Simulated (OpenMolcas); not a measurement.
Pr³⁺: multiconfigurational calculation

System: Pr³⁺, among 7 point charges of −1 e at 2.74 Å, pentagonal bipyramid (D5h), axial distortion 0.98, whose field is part of the energies.
Method: state-averaged CASSCF, active space 2 electrons in the shell 4f, basis ANO-RCC-VDZP, DKH2 scalar Hamiltonian, spin-orbit coupling by RASSI with atomic mean-field integrals (OpenMolcas).

Input file:
```
&GATEWAY
Coord
1

Pr 0.0 0.0 0.0
Basis=ANO-RCC-VDZP
Group=NoSym
NoMove
AngMom=0.0 0.0 0.0
AMFI
XField
7 Angstrom 0
2.740000 0.000000 0.000000 -1.000000
0.846707 2.605895 0.000000 -1.000000
-2.216707 1.610532 0.000000 -1.000000
-2.216707 -1.610532 0.000000 -1.000000
0.846707 -2.605895 0.000000 -1.000000
0.000000 0.000000 2.685200 -1.000000
0.000000 0.000000 -2.685200 -1.000000
&SEWARD
&RASSCF
FileOrb=start.orb
Symmetry=1
Spin=3
nActEl=2 0 0
Inactive=27
Ras2=7
CIRoot=21 21 1
SDav=21
CIMx=300
Iter=120 100
PrWF=0.3
OrbListing=Nothing
MaxOrb=0
>>> COPY $Project.JobIph JOB001
&RASSCF
FileOrb=start.orb
Symmetry=1
Spin=1
nActEl=2 0 0
Inactive=27
Ras2=7
CIRoot=28 28 1
SDav=28
CIMx=300
Iter=120 100
PrWF=0.3
OrbListing=Nothing
MaxOrb=0
CIOnly
>>> COPY $Project.JobIph JOB002
&RASSI
NrOfJobIphs=2 21 27
1 2 3 4 5 6 7 8 9 10 11 12 13 14 15 16 17 18 19 20 21
1 2 3 4 5 6 7 8 9 10 11 12 13 14 15 16 17 18 19 20 21 22 23 24 25 26 27
IphNames
JOB001
JOB002
EJob
SpinOrbit
DIPRint=1.0
SOCoupling=1000.0
Subsets=2
Property=9
'ANGMOM' 1 'ANGMOM' 2 'ANGMOM' 3 'MLTPL  1' 1 'MLTPL  1' 2 'MLTPL  1' 3
'AMFI' 1 'AMFI' 2 'AMFI' 3
SOProperty=3
'ANGMOM' 1 'ANGMOM' 2 'ANGMOM' 3
```

The file start.orb holds starting orbitals from an earlier step. A driver script formed the levels outside the program, from RASSI's spin-orbit matrix and the active-space energies, averaged over the components of each term or state.

Launched with:
```bash
OMP_NUM_THREADS=1 MOLCAS_MEM=2252 MOLCAS_PROJECT=a pymolcas a.inp > a.log  # once for each step of the input, in one work folder
```

Log (extracts):
```
--- SEWARD ---
Basis set label: PR.ANO-RCC...7S6P4D2F1G.

      Electronic valence basis set:
      ------------------
      Associated Effective Charge  59.000000 au
      Associated Actual Charge     59.000000 au
      Nuclear Model: Point charge

      Shell  nPrim  nBasis  Cartesian Spherical Contaminant
         s      25       7        X
         p      22       6        X
         d      15       4                 X
         f      11       2                 X
         g       4       1                 X
                  Relativistic Douglas-Kroll-Hess integrals:
                    - DKH order of Hamiltonian: 2
                    - DKH order of Properties : 0
                  Atomic mean-field integrals
--- RASSCF ---
Wave function specifications:
      -----------------------------

      Number of closed shell electrons          54
      Number of electrons in active shells       2
      Max number of holes in RAS1 space          0
      Max nr of electrons in RAS3 space          0
      Number of inactive orbitals               27
      Number of active orbitals                  7
      Number of secondary orbitals              34
      Spin quantum number                      1.0
      State symmetry                             1
Orbital specifications:
      -----------------------

      Symmetry species                           1
                                                 a
      Frozen orbitals                            0
      Inactive orbitals                         27
      Active orbitals                            7
      RAS1 orbitals                              0
      RAS2 orbitals                              7
      RAS3 orbitals                              0
      Secondary orbitals                        34
      Deleted orbitals                           0
      Number of basis functions                 68
      Number of CSFs                            21
      Number of root(s) required                21
      Iter CI   SX   CI       RASSCF       Energy    max ROT     max BLB   max BLB  Level Ln srch  Step   QN
          iter iter root      energy       change     param      element    value   shift minimum  type update
 Nr of preliminary CI iterations:   1
      Total energies have been shifted. Add                -9000.00 au
        1   1    6    0  -232.48101746    0.00E+00  -7.38E-02   25  40 1 -1.77E-01*  0.42   0.00    SX    NO
        2   1    6    0  -232.53350529   -5.25E-02* -2.34E-02   22  51 1  5.10E-02*  0.58   0.00    SX    NO
        3   1    6    0  -232.53721533   -3.71E-03* -3.58E-03   25  37 1  1.42E-02*  0.55   0.00    SX    NO
        4   1    6    0  -232.53751357   -2.98E-04* -1.69E-03   25  37 1  3.99E-03*  0.55   0.00    SX    NO
        5   1    5    0  -232.53754575   -3.22E-05*  7.29E-04   25  37 1  1.89E-03*  0.55   1.23    QN   YES
        6   1    4    0  -232.53755065   -4.90E-06*  4.79E-05   27  31 1  1.35E-04*  0.55   1.06    QN   YES
        7   1    4    0  -232.53755071   -5.69E-08* -3.45E-05   27  31 1  7.07E-05   0.55   1.32    QN   YES
        8   1    4    0  -232.53755072   -1.00E-08* -1.42E-05   27  31 1  2.40E-05   0.55   1.29    QN   YES
        9   1    3    0  -232.53755072   -1.34E-09   3.13E-06   25  37 1 -5.77E-06   0.55   1.20    QN   YES
      Convergence after  9 iterations
       10   1    3    0  -232.53755072   -1.29E-10   3.13E-06   27  42 1 -1.97E-06   0.55   1.20    QN   YES
      Natural orbitals and occupation numbers for root  1
      sym 1:   0.022758   0.384370   0.592873   0.000000   0.592873   0.384370   0.022758
      Natural orbitals and occupation numbers for root  2
      sym 1:  -0.000000   0.380663   0.380663   0.022986   0.596351   0.596351   0.022986
      Natural orbitals and occupation numbers for root  3
      sym 1:   0.022986   0.022986   0.596351   0.380663   0.380663   0.596351  -0.000000
::    RASSCF root number  1 Total energy:  -9232.56559040
::    RASSCF root number  2 Total energy:  -9232.56541127
::    RASSCF root number  3 Total energy:  -9232.56541127
::    RASSCF root number  4 Total energy:  -9232.56496130
::    RASSCF root number  5 Total energy:  -9232.56496130
::    RASSCF root number  6 Total energy:  -9232.56461189
::    RASSCF root number  7 Total energy:  -9232.56461185
::    RASSCF root number  8 Total energy:  -9232.56446592
::    RASSCF root number  9 Total energy:  -9232.56446592
::    RASSCF root number 10 Total energy:  -9232.56419764
::    RASSCF root number 11 Total energy:  -9232.56419764
::    RASSCF root number 12 Total energy:  -9232.53779087
::    RASSCF root number 13 Total energy:  -9232.53779087
::    RASSCF root number 14 Total energy:  -9232.53776022
::    RASSCF root number 15 Total energy:  -9232.53751466
::    RASSCF root number 16 Total energy:  -9232.53751466
::    RASSCF root number 17 Total energy:  -9232.53721145
::    RASSCF root number 18 Total energy:  -9232.53721145
::    RASSCF root number 19 Total energy:  -9232.43801370
::    RASSCF root number 20 Total energy:  -9232.43801370
::    RASSCF root number 21 Total energy:  -9232.43685709
--- RASSCF ---
Wave function specifications:
      -----------------------------

      Number of closed shell electrons          54
      Number of electrons in active shells       2
      Max number of holes in RAS1 space          0
      Max nr of electrons in RAS3 space          0
      Number of inactive orbitals               27
      Number of active orbitals                  7
      Number of secondary orbitals              34
      Spin quantum number                      0.0
      State symmetry                             1
Orbital specifications:
      -----------------------

      Symmetry species                           1
                                                 a
      Frozen orbitals                            0
      Inactive orbitals                         27
      Active orbitals                            7
      RAS1 orbitals                              0
      RAS2 orbitals                              7
      RAS3 orbitals                              0
      Secondary orbitals                        34
      Deleted orbitals                           0
      Number of basis functions                 68
      Number of CSFs                            28
      Number of root(s) required                28
      Iter CI   SX   CI       RASSCF       Energy    max ROT     max BLB   max BLB  Level Ln srch  Step   QN
          iter iter root      energy       change     param      element    value   shift minimum  type update
 Nr of preliminary CI iterations:   1
        1   1    0    0 -9232.47347827    0.00E+00   0.00E+00   28  53 1 -4.97E-03*  0.00   0.00    SX    NO
      Natural orbitals and occupation numbers for root  1
      sym 1:   0.112734   0.642663   0.013713   0.461781   0.013713   0.642663   0.112734
      Natural orbitals and occupation numbers for root  2
      sym 1:   0.070630  -0.000000   0.526512   0.402858   0.070630   0.526512   0.402858
      Natural orbitals and occupation numbers for root  3
      sym 1:   0.526512   0.402858   0.000000   0.070630   0.526512   0.402858   0.070630
::    RASSCF root number  1 Total energy:  -9232.53428807
::    RASSCF root number  2 Total energy:  -9232.53409312
::    RASSCF root number  3 Total energy:  -9232.53409312
::    RASSCF root number  4 Total energy:  -9232.53386700
::    RASSCF root number  5 Total energy:  -9232.53386700
::    RASSCF root number  6 Total energy:  -9232.53362696
::    RASSCF root number  7 Total energy:  -9232.53362696
::    RASSCF root number  8 Total energy:  -9232.53326198
::    RASSCF root number  9 Total energy:  -9232.53326198
::    RASSCF root number 10 Total energy:  -9232.46907989
::    RASSCF root number 11 Total energy:  -9232.46907989
::    RASSCF root number 12 Total energy:  -9232.46890215
::    RASSCF root number 13 Total energy:  -9232.46890215
::    RASSCF root number 14 Total energy:  -9232.46774154
::    RASSCF root number 15 Total energy:  -9232.44900201
::    RASSCF root number 16 Total energy:  -9232.44900201
::    RASSCF root number 17 Total energy:  -9232.44888027
::    RASSCF root number 18 Total energy:  -9232.44888027
::    RASSCF root number 19 Total energy:  -9232.44884366
::    RASSCF root number 20 Total energy:  -9232.44884366
::    RASSCF root number 21 Total energy:  -9232.44863781
::    RASSCF root number 22 Total energy:  -9232.44863781
::    RASSCF root number 23 Total energy:  -9232.44854753
::    RASSCF root number 24 Total energy:  -9232.44817030
::    RASSCF root number 25 Total energy:  -9232.44816966
::    RASSCF root number 26 Total energy:  -9232.44641746
::    RASSCF root number 27 Total energy:  -9232.44641746
::    RASSCF root number 28 Total energy:  -9232.28124997
--- RASSI ---
SPIN-FREE ENERGIES:
  (Shifted by EMIN (a.u.) =      -9232.5655903974)

 SF State       Relative EMIN(au)   Rel lowest level(eV)    D:o, cm**(-1)      L_eff

     1             0.0000000000        0.0000000000              0.0000         5.0
     2             0.0001791250        0.0048742402             39.3134         5.0
     3             0.0001791255        0.0048742533             39.3135         5.0
     4             0.0006290970        0.0171186025            138.0708         5.0
     5             0.0006290970        0.0171186025            138.0708         5.0
     6             0.0009785086        0.0266265758            214.7578         5.0
     7             0.0009785482        0.0266276520            214.7665         5.0
     8             0.0011244816        0.0305987033            246.7952         5.0
     9             0.0011244816        0.0305987033            246.7952         5.0
    10             0.0013927581        0.0378988787            305.6751         5.0
    11             0.0013927581        0.0378988787            305.6751         5.0
    12             0.0277995309        0.7564637723           6101.2918         3.0
    13             0.0277995309        0.7564637723           6101.2918         3.0
    14             0.0278301803        0.7572977867           6108.0186         3.0
    15             0.0280757362        0.7639797020           6161.9119         3.0
    16             0.0280757362        0.7639797020           6161.9119         3.0
    17             0.0283789482        0.7722305217           6228.4592         3.0
    18             0.0283789482        0.7722305217           6228.4592         3.0
    22             0.0313023308        0.8517798138           6870.0675         4.0
    23             0.0314972752        0.8570845216           6912.8529         4.0
    24             0.0314972752        0.8570845216           6912.8529         4.0
    25             0.0317233931        0.8632375031           6962.4800         4.0
    26             0.0317233931        0.8632375031           6962.4800         4.0
    27             0.0319634383        0.8697694644           7015.1638         4.0
    28             0.0319634383        0.8697694644           7015.1638         4.0
    29             0.0323284217        0.8797011694           7095.2684         4.0
    30             0.0323284217        0.8797011694           7095.2684         4.0
    31             0.0965105026        2.6261845633          21181.6070         2.0
    32             0.0965105026        2.6261845633          21181.6070         2.0
    33             0.0966882485        2.6310212763          21220.6177         2.0
    34             0.0966882485        2.6310212763          21220.6177         2.0
    35             0.0978488548        2.6626029811          21475.3413         2.0
    36             0.1165883876        3.1725316481          25588.1934         6.0
    37             0.1165883876        3.1725316481          25588.1934         6.0
    38             0.1167101293        3.1758444066          25614.9126         6.0
    39             0.1167101293        3.1758444066          25614.9126         6.0
    40             0.1167467369        3.1768405505          25622.9470         6.0
    41             0.1167467369        3.1768405505          25622.9470         6.0
    42             0.1169525889        3.1824420682          25668.1263         6.0
    43             0.1169525898        3.1824420931          25668.1265         6.0
Eigenvalues of complex Hamiltonian:
   -----------------------------------
  (Shifted by EMIN (a.u.) =      -9232.5655903974)

 SO State       Relative EMIN(au)   Rel lowest level(eV)    D:o, cm**(-1)     J-value

     1            -0.0121312808        0.0000000000              0.0000         4.0
     2            -0.0119185338        0.0057891427             46.6926         3.9
     3            -0.0119185333        0.0057891547             46.6927         3.9
     4            -0.0114148905        0.0194939734            157.2295         3.5
     5            -0.0114148905        0.0194939737            157.2295         3.5
     6            -0.0112085231        0.0251095165            202.5219         1.6
     7            -0.0112085231        0.0251095165            202.5219         1.6
     8            -0.0109741983        0.0314858198            253.9503         2.9
     9            -0.0109741983        0.0314858194            253.9503         2.9
    10            -0.0016758766        0.2845060419           2294.6960         5.0
    11            -0.0015555893        0.2877792280           2321.0960         4.9
    12            -0.0015555888        0.2877792399           2321.0961         4.9
    13            -0.0012425015        0.2962987795           2389.8108         4.6
    14            -0.0012425015        0.2962987801           2389.8108         4.6
    15            -0.0008590536        0.3067329278           2473.9679         4.1
    16            -0.0008590536        0.3067329287           2473.9679         4.1
    17            -0.0008068302        0.3081539991           2485.4296         1.8
    18            -0.0008067969        0.3081549075           2485.4369         1.8
    19            -0.0006164082        0.3133356478           2527.2224         3.3
    20            -0.0006164082        0.3133356478           2527.2224         3.3
    21             0.0091740414        0.5797473524           4675.9777         6.0
    22             0.0092858077        0.5827886691           4700.5076         5.9
    23             0.0092858082        0.5827886817           4700.5077         5.9
    24             0.0095819908        0.5908482203           4765.5123         5.7
    25             0.0095819908        0.5908482200           4765.5123         5.7
    26             0.0099629584        0.6012148777           4849.1250         5.3
    27             0.0099629584        0.6012148773           4849.1250         5.3
    28             0.0100835348        0.6044959298           4875.5885         2.0
    29             0.0100835348        0.6044959298           4875.5885         2.0
    30             0.0102984914        0.6103451942           4922.7660         4.6
    31             0.0102984914        0.6103451942           4922.7660         4.6
    32             0.0104296533        0.6139142916           4951.5527         3.7
    33             0.0104296606        0.6139144907           4951.5543         3.7
    34             0.0194308438        0.8588491650           6927.0857         1.0
    35             0.0194308438        0.8588491649           6927.0857         1.0
    36             0.0194743894        0.8600340994           6936.6428         2.0
    37             0.0196572192        0.8650091531           6976.7693         1.8
    38             0.0196572193        0.8650091546           6976.7693         1.8
    39             0.0259086577        1.0351194608           8348.8015         4.0
    40             0.0259740406        1.0368986203           8363.1514         3.7
    41             0.0259740407        1.0368986214           8363.1514         3.7
Weights of the five most important spin-orbit-free states for each spin-orbit state.

 SO State  Total energy (au)           Spin-free states, spin, and weights
 -------------------------------------------------------------------------------------------------------
    1        -0.012131       1 1.0  0.4470    2 1.0  0.2637    3 1.0  0.2637   22 0.0  0.0251   14 1.0  0.0003
    2        -0.011919       2 1.0  0.4328    1 1.0  0.1895    5 1.0  0.1760    4 1.0  0.1760   23 0.0  0.0251
    3        -0.011919       3 1.0  0.4328    1 1.0  0.1895    4 1.0  0.1760    5 1.0  0.1760   24 0.0  0.0251
    4        -0.011415       4 1.0  0.3847    8 1.0  0.2344    9 1.0  0.2344    3 1.0  0.0604    2 1.0  0.0604
    5        -0.011415       5 1.0  0.3847    9 1.0  0.2344    8 1.0  0.2344    3 1.0  0.0604    2 1.0  0.0604
    6        -0.011209       6 1.0  0.4029    7 1.0  0.4029   10 1.0  0.0758   11 1.0  0.0748   25 0.0  0.0130
    7        -0.011209       6 1.0  0.4029    7 1.0  0.4029   11 1.0  0.0758   10 1.0  0.0748   26 0.0  0.0130
    8        -0.010974      10 1.0  0.3113   11 1.0  0.3113    9 1.0  0.2914    4 1.0  0.0300    5 1.0  0.0300
    9        -0.010974      11 1.0  0.3113   10 1.0  0.3113    8 1.0  0.2914    5 1.0  0.0300    4 1.0  0.0300
   10        -0.001676       2 1.0  0.5000    3 1.0  0.5000   16 1.0  0.0000   15 1.0  0.0000   19 1.0  0.0000
   11        -0.001556       1 1.0  0.5005    5 1.0  0.2377    4 1.0  0.2377    3 1.0  0.0240   24 0.0  0.0000
   12        -0.001556       1 1.0  0.5005    4 1.0  0.2377    5 1.0  0.2377    2 1.0  0.0240   23 0.0  0.0000
```

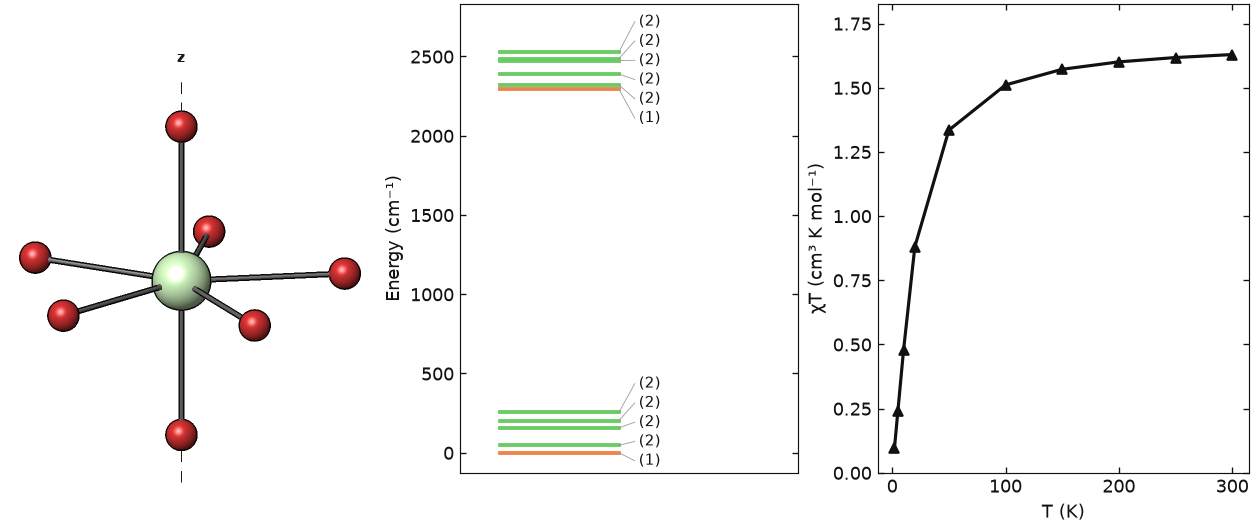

Fig. 1: Pr³⁺ (4f²) among 7 point charges of −1 e at 2.74 Å, arranged as: pentagonal bipyramid (D5h), axial distortion 0.98, with its levels and susceptibility. Labels give the representation in O, Td, D4 or D3 as the site allows (double group for half-integer spin) where it could be assigned and, in brackets, the degeneracy; spin-free states, where drawn, share the zero of the spin-orbit levels. Powder susceptibility by Van Vleck's formula. The ground level is non-degenerate, 97 % from states of spin multiplicity 3 (of the 28 states of multiplicity 1, 27 enter the spin-orbit step), effective J = 4.00, with |mJ| = 0 the largest share (100 %). The next level lies at 47 cm⁻¹. The lowest J multiplet spreads over 254 cm⁻¹. χT is 0.0956 cm³ K mol⁻¹ at 2 K and 1.63 at 300 K, an effective moment of 3.61 μB.

Summary:

```
                                 quantity                      value
                                  outcome                  converged
      energy of the lowest spin-free term        −9232.56559 hartree
    energy of the lowest spin-orbit level        −9232.57772 hartree
largest spread among components of a term                   0.1 cm⁻¹
                                 hardware  1 CPU thread, shared host
                                wall time                       11 s
```

Notes:

Without dynamic correlation the splittings between terms come out too large, often by 20 to 50 %. To bear in mind: point charges have no covalency.
